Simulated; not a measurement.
## Ge_Ga in GaN (P6_3mc), charge 0

How does the lattice of GaN (P6_3mc) respond to Ge_Ga at charge 0, and which states lie at the filling edge? The model is a cell of 72 host atoms with 1 Ga taken out and 1 Ge put in.

Program: an electronic-structure code. Level of theory: plane-wave PAW DFT, r2SCAN; relaxation and single points of a defect supercell. Results are calculated unless marked as measured.

**1. Set-up**

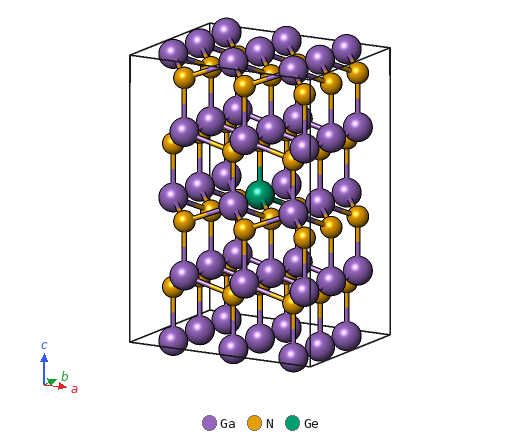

The starting structure, seen slightly off an axis (gallium purple, nitrogen orange, germanium teal). Some periodic images of atoms are drawn too.

The cell holds 72 atoms: 35 Ga, 36 N and 1 Ge. Cell: a = 9.550 Å, b = 9.550 Å, c = 10.368 Å, α = 90.0°, β = 90.0°, γ = 120.0°. It derives from GaN (space group P6_3mc). Nearest the centre at fractional (0.444, 0.556, 0.500): Ge34 at 0.00 Å, N11 at 1.95 Å, N43 at 1.95 Å, N35 at 1.95 Å, N40 at 1.95 Å, Ga9 at 3.18 Å, Ga13 at 3.18 Å, Ga41 at 3.18 Å.

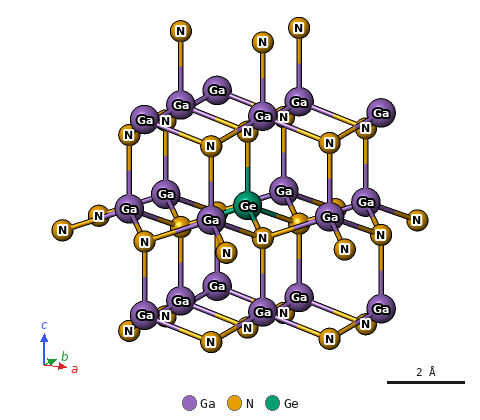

The atoms within 5 Å of the centre.

As a file:

```xyz
72
Lattice="9.5498 0.0000 0.0000 -4.7749 8.2704 0.0000 0.0000 0.0000 10.3677" Properties=species:S:1:pos:R:3 pbc="T T T"
Ga    1.5916    0.9189    2.5873
Ga    0.0000    1.8379    5.1792
N     1.5916    0.9189    4.5405
N     0.0000    1.8379    1.9486
Ga    1.5916    0.9189    7.7711
Ga    0.0000    1.8379   10.3630
N     1.5916    0.9189    9.7243
N     0.0000    1.8379    7.1324
Ga    0.0000    3.6757    2.5873
Ga   -1.5916    4.5947    5.1792
N     0.0000    3.6757    4.5405
N    -1.5916    4.5947    1.9486
Ga    0.0000    3.6757    7.7711
Ga   -1.5916    4.5947   10.3630
N     0.0000    3.6757    9.7243
N    -1.5916    4.5947    7.1324
Ga   -1.5916    6.4325    2.5873
Ga   -3.1833    7.3515    5.1792
N    -1.5916    6.4325    4.5405
N    -3.1833    7.3515    1.9486
Ga   -1.5916    6.4325    7.7711
Ga   -3.1833    7.3515   10.3630
N    -1.5916    6.4325    9.7243
N    -3.1833    7.3515    7.1324
Ga    4.7749    0.9189    2.5873
Ga    3.1833    1.8379    5.1792
N     4.7749    0.9189    4.5405
N     3.1833    1.8379    1.9486
Ga    4.7749    0.9189    7.7711
Ga    3.1833    1.8379   10.3630
N     4.7749    0.9189    9.7243
N     3.1833    1.8379    7.1324
Ga    3.1833    3.6757    2.5873
Ge    1.5916    4.5947    5.1792
N     3.1833    3.6757    4.5405
N     1.5916    4.5947    1.9486
Ga    3.1833    3.6757    7.7711
Ga    1.5916    4.5947   10.3630
N     3.1833    3.6757    9.7243
N     1.5916    4.5947    7.1324
Ga    1.5916    6.4325    2.5873
Ga    0.0000    7.3515    5.1792
N     1.5916    6.4325    4.5405
N     0.0000    7.3515    1.9486
Ga    1.5916    6.4325    7.7711
Ga    0.0000    7.3515   10.3630
N     1.5916    6.4325    9.7243
N     0.0000    7.3515    7.1324
Ga    7.9582    0.9189    2.5873
Ga    6.3665    1.8379    5.1792
N     7.9582    0.9189    4.5405
N     6.3665    1.8379    1.9486
Ga    7.9582    0.9189    7.7711
Ga    6.3665    1.8379   10.3630
N     7.9582    0.9189    9.7243
N     6.3665    1.8379    7.1324
Ga    6.3665    3.6757    2.5873
Ga    4.7749    4.5947    5.1792
N     6.3665    3.6757    4.5405
N     4.7749    4.5947    1.9486
Ga    6.3665    3.6757    7.7711
Ga    4.7749    4.5947   10.3630
N     6.3665    3.6757    9.7243
N     4.7749    4.5947    7.1324
Ga    4.7749    6.4325    2.5873
Ga    3.1833    7.3515    5.1792
N     4.7749    6.4325    4.5405
N     3.1833    7.3515    1.9486
Ga    4.7749    6.4325    7.7711
Ga    3.1833    7.3515   10.3630
N     4.7749    6.4325    9.7243
N     3.1833    7.3515    7.1324
```

Known beforehand: the electronic dielectric constant, (5.83, 5.83, 6.02), and the static one, (10.10, 10.10, 11.19), computed on the host (DFPT, PBEsol, on the r2SCAN cell), and a cell off the functional's own equilibrium shifts the ionic part.

The cell's shortest repeat is 9.5 Å.

The run is spin-polarised, with the moment locked to 1 μB.

**2. Relaxing the atoms, r2SCAN**

Random displacements of about 0.05 Å break the site symmetry at the start, so that the relaxation can reach a distorted minimum if there is one. Forces are taken at one point at (¼, ¼, ¼). The electron count is odd, so at least one spin is unpaired; this run locks the moment at 1 μB.

The input, q0_M1.relax/input.yaml:

```yaml
crystal:
  lattice:
    - [3.18327254, 0.0, 0.0]
    - [-1.59163627, 2.75679489, 0.0]
    - [0.0, 0.0, 5.18383161]
  atoms:
    - { symbol: Ga, position: [0.66666667, 0.33333333, 0.49910624] }
    - { symbol: Ga, position: [0.33333333, 0.66666667, 0.99910624] }
    - { symbol: "N", position: [0.66666667, 0.33333333, 0.87589376] }
    - { symbol: "N", position: [0.33333333, 0.66666667, 0.37589376] }
  supercell: [3, 3, 2]
  defects: [{ substitution: { at: 33, symbol: Ge } }]
basis:
  ecutwfc: 500
  xc_grid: 2
hamiltonian:
  xc: r2scan
  pseudopotentials: { kind: paw, paw: { folder: soft_1 } }
kpoints:
  mp_grid: { grid: [1, 1, 1], shift: [0.25, 0.25, 0.25] }
magnetization:
  spin_polarized: true
  initial_magnetization: 1
  spin_locking: { lock_magnetization: hard }
scf:
  occupations: { method: fixed }
  max_iter: 60
output:
  forces: true
  charged_corrections: { epsilon: [5.83, 5.83, 6.02], static_epsilon: [10.1, 10.1, 11.19] }
relax:
  f_tol: 0.02
  max_steps: 80
  random_displacement: { amplitude: 0.05, seed: 7929 }
checkpoint:
  write: "../q0_M1.relax.run"
  compress: false
  write_wavefunctions: true
  write_every: 100000
```

Started as:

```bash
dft run input.yaml --threads 4 --pin off --max-ram 15073MiB --backend cpu --events-out ev --progress --plain --runs-dir out
```

Numbers of over 12 decimals in the logs are rounded to 6 here.

The log of the run:

```text
[... repeated set-up lines and file paths are left out, and long positions are rounded to six places ...]
Warning: This run holds its total moment fixed (magnetization.spin_locking.lock_magnetization: hard) and mixes its density by anderson or broyden (scf.mixing.algorithm, typed or taken by auto). [...]
Engine: dft, aarch64-unknown-linux-gnu
Pseudopotentials: kind: paw
Pseudopotential: Ga, paw, valence charge 13, recommended cutoff 500 eV (meta_gga), soft_1/Ga.paw
Pseudopotential: N, paw, valence charge 5, recommended cutoff 500 eV (meta_gga), soft_1/N.paw
Pseudopotential: Ge, paw, valence charge 14, recommended cutoff 500 eV (meta_gga), soft_1/Ge.paw
Functional definition: r2SCAN
  parameter k0 = 0.174
  parameter k1 = 0.065
  parameter a1 = 4.9479
  exchange = r2scan_x(k0 = k0, k1 = k1, a1 = a1)
  correlation = r2scan_c
Crystal: 72 atoms, lattice volume = 818.845 Å³
Basis set: ecut = 500 eV, 20899 PW (Γ), exchange–correlation on 144×144×160 points (8 copies of the dense FFT grid, shifted against one another)
Bands: 397, of which v1, the nominal top of the filled ones, is band 325 counted from 1 (324 counted from 0)
Symmetry: 1 space group operations
k-points: 1
Non-local potential: Ga, projectors of the file, l = 0: 2, l = 1: 2, l = 2: 3, l = 3: 1
Non-local potential: N, projectors of the file, l = 0: 2, l = 1: 2, l = 2: 1
Non-local potential: Ge, projectors of the file, l = 0: 2, l = 1: 2, l = 2: 3, l = 3: 1
PAW form: soft (Blöchl's): semilocal exchange-correlation on the pseudo side does not see the compensation charge
PAW frozen core: Ga, regenerated for the run's functional (the file was generated under x = pbe(κ = 0.804, μ = 0.219515), c = pbe(β = 0.066725))
PAW frozen core: N, regenerated for the run's functional (the file was generated under x = pbe(κ = 0.804, μ = 0.219515), c = pbe(β = 0.066725))
PAW frozen core: Ge, regenerated for the run's functional (the file was generated under x = pbe(κ = 0.804, μ = 0.219515), c = pbe(β = 0.066725))
PAW one-centre angular grid: Ga, 590 points (default); XC on 160 Gauss nodes
PAW one-centre angular grid: N, 302 points (default); XC on 160 Gauss nodes
PAW one-centre angular grid: Ge, 590 points (default); XC on 160 Gauss nodes
Initial density: superposition of atomic densities (chi_scale 0.1, normalization cell, long waves kept (reshape's long-wave potential 0.09 eV rms))
Starting moments: Σ|m| = 1 μB on 72 of 72 sites
Initial wavefunctions: pseudopotential atomic-orbital guess
Functional: x = r2scan, c = r2scan; τ floored in thin density (d = 2e-4 eV/Å³)
SCF iter   1: F=—  HF=-150877.470730 eV  |F-HF|=—  |Δ(HF+E_count)|=         —  Δρ=5.87e-2 (↑5.70e-2 ↓5.87e-2)  dr2=9.13e1  dr2_τ=2.57e0  dr2_m=2.07e-2  M=1.000 μB ∫|m|=1.037 μB  β_m=1.20  ethr=3.10e-3  ⟨swp⟩=4.0  Hψ=2702  notcnv=0  defer=134
preconditioner: auto → Resta (q_TF=auto, 2.625 Å⁻¹)  ε∞=4.4  [insulator: Δε(μ)=0.764 eV  Ē_g=18.050 eV  n_scr=236 (ndim 8)  ℏωp=33.1 eV  f_vac=0.000  ε∞_Penn≈4.4]
spin=Collinear: Resta preconditioning applied to the charge; magnetization (m = ρ↑ − ρ↓) channel mixes plain (no charge-response kernel on spin).
SCF iter   2: F=—  HF=-150862.339300 eV  |F-HF|=—  |Δ(HF+E_count)|=    1.51e1  Δρ=3.68e-2 (↑3.68e-2 ↓3.63e-2)  dr2=3.23e1  dr2_τ=1.31e-1  dr2_m=1.83e-3  M=1.000 μB ∫|m|=1.096 μB  β_m=1.20  ethr=3.10e-3  ⟨swp⟩=2.0  Hψ=1498  notcnv=0  defer=130  κ⁻¹=1.0e0(r=1)
SCF iter   3: F=—  HF=-150859.668915 eV  |F-HF|=—  |Δ(HF+E_count)|=    2.67e0  Δρ=1.69e-2 (↑1.66e-2 ↓1.69e-2)  dr2=5.01e0  dr2_τ=3.02e-2  dr2_m=4.01e-3  M=1.000 μB ∫|m|=1.162 μB  β_m=1.20  ethr=3.10e-3  ⟨swp⟩=2.5  Hψ=1195  notcnv=0  defer=133  κ⁻¹=7.4e-2(r=2)
SCF iter   4: F=—  HF=-150859.620434 eV  |F-HF|=—  |Δ(HF+E_count)|=   4.85e-2  Δρ=9.58e-3 (↑9.58e-3 ↓9.38e-3)  dr2=1.65e0  dr2_τ=1.54e-2  dr2_m=3.11e-4  M=1.000 μB ∫|m|=1.168 μB  β_m=1.20  ethr=7.72e-4  ⟨swp⟩=2.0  Hψ=873  notcnv=0  defer=140  κ⁻¹=9.7e-3(r=3)
SCF iter   5: F=—  HF=-150859.530076 eV  |F-HF|=—  |Δ(HF+E_count)|=   9.04e-2  Δρ=2.41e-3 (↑2.41e-3 ↓2.10e-3)  dr2=9.38e-2  dr2_τ=7.58e-4  dr2_m=2.79e-3  M=1.000 μB ∫|m|=1.143 μB  β_m=1.20  ethr=2.54e-4  ⟨swp⟩=3.0  Hψ=1081  notcnv=0  defer=140  κ⁻¹=3.4e-4(r=4)
SCF iter   6: F=—  HF=-150859.563158 eV  |F-HF|=—  |Δ(HF+E_count)|=   3.31e-2  Δρ=1.76e-3 (↑1.68e-3 ↓1.76e-3)  dr2=4.49e-2  dr2_τ=3.08e-4  dr2_m=8.03e-5  M=1.000 μB ∫|m|=1.141 μB  β_m=1.20  ethr=1.45e-5  ⟨swp⟩=3.0  Hψ=1315  notcnv=0  defer=141  κ⁻¹=2.5e-4(r=5)
SCF iter   7: F=—  HF=-150859.590877 eV  |F-HF|=—  |Δ(HF+E_count)|=   2.77e-2  Δρ=8.86e-4 (↑8.86e-4 ↓7.78e-4)  dr2=1.08e-2  dr2_τ=7.46e-5  dr2_m=4.25e-4  M=1.000 μB ∫|m|=1.142 μB  β_m=1.20  ethr=6.92e-6  ⟨swp⟩=2.0  Hψ=1416  notcnv=0  defer=141  κ⁻¹=6.3e-5(r=6)
SCF iter   8: F=—  HF=-150859.594805 eV  |F-HF|=—  |Δ(HF+E_count)|=   3.93e-3  Δρ=4.21e-4 (↑3.83e-4 ↓4.21e-4)  dr2=3.23e-3  dr2_τ=1.69e-5  dr2_m=6.94e-5  M=1.000 μB ∫|m|=1.143 μB  β_m=1.20  ethr=1.67e-6  ⟨swp⟩=2.5  Hψ=1308  notcnv=0  defer=141  κ⁻¹=4.3e-5(r=7)
SCF iter   9: F=—  HF=-150859.595080 eV  |F-HF|=—  |Δ(HF+E_count)|=   2.74e-4  Δρ=1.12e-4 (↑9.63e-5 ↓1.12e-4)  dr2=1.48e-4  dr2_τ=1.82e-6  dr2_m=4.80e-6  M=1.000 μB ∫|m|=1.142 μB  β_m=1.20  ethr=4.98e-7  ⟨swp⟩=2.0  Hψ=1380  notcnv=0  defer=141  κ⁻¹=4.3e-6(r=8)
SCF iter  10: F=—  HF=-150859.595355 eV  |F-HF|=—  |Δ(HF+E_count)|=   2.76e-4  Δρ=7.54e-5 (↑7.54e-5 ↓7.05e-5)  dr2=7.58e-5  dr2_τ=8.70e-7  dr2_m=1.76e-6  M=1.000 μB ∫|m|=1.142 μB  β_m=1.20  ethr=2.28e-8  ⟨swp⟩=2.0  Hψ=1307  notcnv=0  defer=141  κ⁻¹=1.2e-6(r=8)
SCF iter  11: F=—  HF=-150859.595577 eV  |F-HF|=—  |Δ(HF+E_count)|=   2.22e-4  Δρ=3.36e-5 (↑3.26e-5 ↓3.36e-5)  dr2=1.38e-5  dr2_τ=1.48e-7  dr2_m=2.36e-7  M=1.000 μB ∫|m|=1.141 μB  β_m=1.20  ethr=1.17e-8  ⟨swp⟩=2.0  Hψ=1298  notcnv=0  defer=141  κ⁻¹=2.0e-6(r=8)
SCF iter  12: F=-150859.595618 eV  HF=-150859.595612 eV  |F-HF|=5.63e-6  |Δ(HF+E_count)|=   3.54e-5  Δρ=2.10e-5 (↑2.10e-5 ↓1.96e-5)  dr2=6.76e-6  dr2_τ=4.72e-8  dr2_m=3.00e-8  M=1.000 μB ∫|m|=1.141 μB  ethr=1.54e-9  ⟨swp⟩=3.0  Hψ=2088  notcnv=0
SCF 1 converged in 12 iterations: F = -150859.595618 eV  dr2 = 6.76e-6
  greatest PAW one-centre occupation: 0.998 electrons in one spin orbital (limit 2), on the Ge atom at site 33 (counted from 0), in its partial waves of l = 2
relax step   1: F+E_penalty+E_count = -150859.59561812 eV  Δ(F+E_penalty+E_count) = +0.000e0 eV  max|allowed force component| = 1.334e0 eV/Å  Δτ_max = 0.0000 Å  (12 SCF iters, dr2 threshold 1.00e-5 eV, accepted)
[... the SCF cycles and remarks between the steps are left out from here to the last step ...]
relax step   2: F+E_penalty+E_count = -150860.90301660 eV  Δ(F+E_penalty+E_count) = -1.307e0 eV  max|allowed force component| = 8.346e-1 eV/Å  Δτ_max = 0.0528 Å  (8 SCF iters, dr2 threshold 1.00e-4 eV, accepted)
relax step   3: F+E_penalty+E_count = -150861.22826323 eV  Δ(F+E_penalty+E_count) = -3.252e-1 eV  max|allowed force component| = 4.385e-1 eV/Å  Δτ_max = 0.0497 Å  (8 SCF iters, dr2 threshold 4.35e-5 eV, accepted)
relax step   4: F+E_penalty+E_count = -150861.34775948 eV  Δ(F+E_penalty+E_count) = -1.195e-1 eV  max|allowed force component| = 8.036e-2 eV/Å  Δτ_max = 0.0257 Å  (7 SCF iters, dr2 threshold 5.31e-5 eV, accepted)
relax step   5: F+E_penalty+E_count = -150861.34973437 eV  Δ(F+E_penalty+E_count) = -1.975e-3 eV  max|allowed force component| = 2.080e-2 eV/Å  Δτ_max = 0.0044 Å  (8 SCF iters, dr2 threshold 4.04e-7 eV, accepted)
SCF iter   1: F=—  HF=-150861.349227 eV  |F-HF|=—  |Δ(HF+E_count)|=         —  Δρ=1.11e-4 (↑1.03e-4 ↓1.11e-4)  dr2=1.40e-4  dr2_τ=1.05e-4  dr2_m=3.55e-7  M=1.000 μB ∫|m|=1.117 μB  β_m=1.20  ethr=2.88e-7  ⟨swp⟩=4.0  Hψ=1791  notcnv=0  defer=141
SCF iter   2: F=—  HF=-150861.349353 eV  |F-HF|=—  |Δ(HF+E_count)|=   1.27e-4  Δρ=7.71e-5 (↑7.71e-5 ↓7.59e-5)  dr2=6.58e-5  dr2_τ=1.74e-7  dr2_m=1.35e-8  M=1.000 μB ∫|m|=1.117 μB  β_m=1.20  ethr=2.16e-8  ⟨swp⟩=2.0  Hψ=1480  notcnv=0  defer=134  κ⁻¹=1.0e0(r=1)
SCF iter   3: F=—  HF=-150861.349856 eV  |F-HF|=—  |Δ(HF+E_count)|=   5.02e-4  Δρ=4.02e-5 (↑3.92e-5 ↓4.02e-5)  dr2=1.92e-5  dr2_τ=8.38e-8  dr2_m=4.62e-9  M=1.000 μB ∫|m|=1.117 μB  β_m=1.20  ethr=1.01e-8  ⟨swp⟩=2.5  Hψ=1087  notcnv=0  defer=134  κ⁻¹=1.0e-1(r=2)
SCF iter   4: F=—  HF=-150861.349858 eV  |F-HF|=—  |Δ(HF+E_count)|=   2.31e-6  Δρ=7.93e-6 (↑7.76e-6 ↓7.93e-6)  dr2=1.77e-6  dr2_τ=9.14e-9  dr2_m=2.43e-9  M=1.000 μB ∫|m|=1.117 μB  β_m=1.20  ethr=2.96e-9  ⟨swp⟩=2.0  Hψ=1306  notcnv=0  defer=134  κ⁻¹=2.2e-3(r=3)
SCF iter   5: F=—  HF=-150861.349859 eV  |F-HF|=—  |Δ(HF+E_count)|=   7.07e-7  Δρ=4.84e-6 (↑4.84e-6 ↓4.61e-6)  dr2=5.91e-7  dr2_τ=2.62e-9  dr2_m=1.92e-9  M=1.000 μB ∫|m|=1.117 μB  β_m=1.20  ethr=2.72e-10  ⟨swp⟩=2.0  Hψ=1087  notcnv=0  defer=134  κ⁻¹=8.1e-4(r=4)
SCF iter   6: F=—  HF=-150861.349859 eV  |F-HF|=—  |Δ(HF+E_count)|=   1.41e-7  Δρ=1.94e-6 (↑1.70e-6 ↓1.94e-6)  dr2=8.86e-8  dr2_τ=5.11e-10  dr2_m=1.41e-9  M=1.000 μB ∫|m|=1.117 μB  β_m=1.20  ethr=1.54e-11  ⟨swp⟩=2.0  Hψ=2673  notcnv=0  κ⁻¹=3.6e-4(r=5)
SCF iter   7: F=-150861.349859 eV  HF=-150861.349859 eV  |F-HF|=2.18e-8  |Δ(HF+E_count)|=   9.43e-9  Δρ=5.93e-7 (↑5.14e-7 ↓5.93e-7)  dr2=5.42e-9  dr2_τ=4.57e-11  dr2_m=2.20e-10  M=1.000 μB ∫|m|=1.117 μB  ethr=1.36e-11  ⟨swp⟩=3.0  Hψ=2095  notcnv=0
SCF 6 converged in 7 iterations: F = -150861.349859 eV  dr2 = 5.42e-9
relax step   6: F+E_penalty+E_count = -150861.34985875 eV  Δ(F+E_penalty+E_count) = -1.244e-4 eV  max|allowed force component| = 3.390e-3 eV/Å  Δτ_max = 0.0020 Å  (7 SCF iters, accepted)
NSCF: frozen V_eff on 1 k-points
the band table was solved once a step of the walk had ended and its energy, with any forces and stress, was formed, with the checks that follow a solve (2946 applications of the Hamiltonian). They found nothing against the state; [...]
iter 1 solved again at ethr=1.00e-12 eV; its pass at ethr=3.10e-3 eV (dr2=5.41e-9 eV) is discarded
SCF iter   1: F=—  HF=-150861.349859 eV  |F-HF|=—  |Δ(HF+E_count)|=         —  Δρ=5.93e-7 (↑5.14e-7 ↓5.93e-7)  dr2=5.42e-9  dr2_τ=4.57e-11  dr2_m=2.20e-10  M=1.000 μB ∫|m|=1.117 μB  β_m=1.20  ethr=1.00e-12  ⟨swp⟩=2.0  Hψ=2843  notcnv=0
SCF iter   2: F=-150861.349859 eV  HF=-150861.349859 eV  |F-HF|=1.24e-8  |Δ(HF+E_count)|=   1.16e-8  Δρ=4.31e-7 (↑4.31e-7 ↓4.05e-7)  dr2=3.21e-9  dr2_τ=2.46e-11  dr2_m=9.58e-12  M=1.000 μB ∫|m|=1.117 μB  ethr=1.00e-12  ⟨swp⟩=2.0  Hψ=1451  notcnv=0
SCF 7 converged in 2 iterations: F = -150861.349859 eV  dr2 = 3.21e-9
NSCF: frozen V_eff on 1 k-points
the band table was solved once a step of the walk had ended and its energy, with any forces and stress, was formed, with the checks that follow a solve (2241 applications of the Hamiltonian). They found nothing against the state; [...]
SCF converged after 2 iterations
Stability not checked: this state was not tested for a lower state beside it, because the mixer in use, unlike msr1, does not test its closes by its own steps (another_mixer; see scf.mixing.algorithm and scf.lower_state_search)
Magnetization: 1.0000 μB (325.0000 up, 324.0000 down)
Absolute magnetization: 1.0778 μB (∫|ρ↑−ρ↓|, with the PAW one-centre terms)
Spin contamination: 0.0004 ħ² per cell (⟨S²⟩ above its minimum at these occupations)
Per-site moments (μB) at R_I (Å): [(0.00132048, 0.800987), (0.00160559, 0.799314), (0.014706, 0.799314), [... 69 left out ...]
Free energy (F): -150861.349859 eV
Harris-Foulkes:  -150861.349859 eV  (|F-HF|=1.24e-8)
Internal energy: -150861.349859 eV  (E = F + TS)
E sigma→0 (E₀):  -150861.349859 eV
Fermi energy:    13.215820 (↑ 13.215820, ↓ 9.188965) eV
--- Per-component energies (eV) ---
  E_band       = -628.935393
  E_kinetic    = 8640.829554
  E_local      = -51631.380340  (includes V_loc(G=0)·N_el)
  E_nonlocal   = -1598.653149
  E_hartree    = 32445.207671
  E_xc         = -4181.924890
  E_vxc        = -5055.948787  (∫ρ·V_xc dr)
  E_paw        = -77107.051185  (= ΣΔE_a)
  E_vpaw       = -16150.023451  (= ΣTr[D̂ρ^β])
  E_aug_tail   = 0.000836  (compensation charges beyond the density's cutoff)
  E_vtau       = 275.824828  (kinetic-family band-sum trace: ∫τ·v_τ [+ j·A + Jᵃ·Aᵃ] dr)
  E_ewald      = -57403.370975
  E_core_change = -25.007380  (= ΣΔE_core)
  E_smearing   = -0.000000  (= −TS)
  E_closure    = -0.000000  (closes the sum)
  Σ components = -150861.349859   (vs F -150861.349859, Δ=0.00e0)
--- Forces (eV/Å), atoms counted from 1 ---
  atom   1  Ga    -0.00132573    -0.00146950    -0.00033269
  atom   2  Ga    -0.00025495    -0.00169120    -0.00068843
  [... 6 atoms left out ...]
  atom   9  Ga     0.00073781     0.00009643     0.00091382
  [... 1 atom left out ...]
  atom  11  N      0.00008667    -0.00111184    -0.00176733
  [... 1 atom left out ...]
  atom  13  Ga    -0.00166637    -0.00101913     0.00077883
  [... 19 atoms left out ...]
  atom  33  Ga    -0.00060322    -0.00067198     0.00070884
  atom  34  Ge     0.00125089    -0.00100824    -0.00327136
  atom  35  N     -0.00019535    -0.00013223     0.00061393
  [... 4 atoms left out ...]
  atom  40  N      0.00124651    -0.00035347     0.00338579
  atom  41  Ga    -0.00024450    -0.00032434     0.00090180
  [... 1 atom left out ...]
  atom  43  N      0.00102463     0.00171457    -0.00218710
  [... 1 atom left out ...]
  atom  45  Ga     0.00071327     0.00174729    -0.00003709
  [... 27 atoms left out ...]
  max |Σ_I F_I| component: 8.87e-3 eV/Å
--- Band table (eV) ---
  k-point 0 ↑: bands = ["-15.3818", "-15.3792", "-15.3771", "-15.2701", [... 389 left out ...] "18.4996", "18.6184", "18.7937", "18.8828"]
  k-point 0 ↓: bands = ["-15.3711", "-15.3689", "-15.3672", "-15.2589", [... 389 left out ...] "18.5475", "18.6598", "18.8231", "18.9251"]
--- Relaxed structure (6 steps of the walk, 6 accepted, 0 SCFs on fresh bases) ---
  F+E_penalty+E_count = -150861.34985875 eV   max|allowed force component| = 3.390e-3 eV/Å
  atoms:
    - { symbol: Ga, position: [0.222005, 0.111369, 0.249494] }
    - { symbol: Ga, position: [0.110291, 0.220808, 0.500622] }
    [... 6 atoms left out ...]
    - { symbol: Ga, position: [0.222580, 0.445154, 0.247506] }
    [... 1 atom left out ...]
    - { symbol: N, position: [0.228452, 0.448281, 0.439637] }
    [... 1 atom left out ...]
    - { symbol: Ga, position: [0.219751, 0.443784, 0.749936] }
    [... 19 atoms left out ...]
    - { symbol: Ga, position: [0.555344, 0.444959, 0.247449] }
    - { symbol: Ge, position: [0.444333, 0.556146, 0.499745] }
    - { symbol: N, position: [0.552296, 0.447931, 0.439426] }
    [... 4 atoms left out ...]
    - { symbol: N, position: [0.444014, 0.556084, 0.682909] }
    - { symbol: Ga, position: [0.555269, 0.778003, 0.247484] }
    [... 1 atom left out ...]
    - { symbol: N, position: [0.552067, 0.772089, 0.439486] }
    [... 1 atom left out ...]
    - { symbol: Ga, position: [0.556382, 0.780444, 0.749908] }
    [... 27 atoms left out ...]
```

Elapsed: 6.3 min, on 4 threads of Arm Neoverse V2, shared host; peak memory 5 GiB; 25 min of CPU time.

(Continued in part 2 of 2.)

[Logs are printed without paths, hosts, clocks, repeated set-up lines and the standing remarks that a program may print on its own settings, such as how far it seeks lower states.]

[Hosts, paths, dates, database ids (printed as entryN), source tags and the programs' standing remarks are cut or masked in the printed files.]

[A defect's name tells the site on which it was built; relaxed atoms can leave that site.]

[For some hosts the program warned that the k-mesh of the response run may be too coarse for force constants and the static dielectric constant; such warnings are not shown here.]
